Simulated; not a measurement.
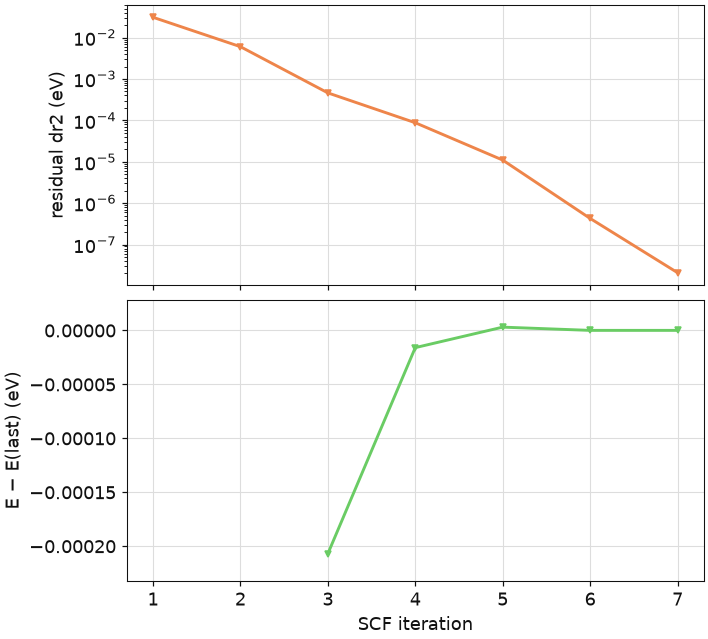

The plot shows the SCF iterations of a calculation: density residual dr2, Harris–Foulkes energy less its last value. The starting density is a sum of atomic densities corrected by a trained network. The first two energies lie far off the scale and aren't drawn.

Ga$_{2}$AsP (4 atoms in the cell), run with an electronic-structure code.

```
crystal:
  lattice:
    - [1.965109438, 1.134556463, 6.4172648725]
    - [-1.965109438, 1.134556463, 6.4172648725]
    - [0.0, -2.2691129261, 6.4172648725]
  atoms:
    - { symbol: Ga, position: [0.9975557, 0.9975557, 0.9975557] }
    - { symbol: Ga, position: [0.50249104, 0.50249104, 0.50249104] }
    - { symbol: P, position: [0.62501978, 0.62501978, 0.62501978] }
    - { symbol: As, position: [0.12493347, 0.12493347, 0.12493347] }
basis:
  ecutwfc: 420
kpoints:
  mp_grid: { grid: [12, 12, 12] }
hamiltonian:
  xc: lda
scf:
  occupations: { method: fixed }
  max_iter: 80
output:
  forces: true
  eigenvalues: true
  stress: true
```

Launched with:
```bash
dft run input.yaml --threads 1 --pin off --max-ram 2560MiB --backend cpu --events-out ev --progress --plain --runs-dir out
```

> Was self-consistency reached?

The run converged; it took 7 iterations. The residual falls at every step. From the first spectrum the program read the system as an insulator and chose the Resta preconditioner.

> What is the residual at the start and at the end?

It starts near 0.03 and ends near 2 × 10⁻⁸ eV.

> Is anything amiss with this input?

The input holds an odd setting (fixed occupations whatever the gap), but it does no harm here: the energy lies within 1 meV per atom of a run with usual settings.

Run times: of two timed runs behind this (inputs of 4 atoms), the shorter took 92 s of wall time and the longer 1.7 min, on one thread of AMD EPYC (Zen 3). Of these: LDA single point, 1.7 min. The hosts were shared with other jobs. The program was a development build.
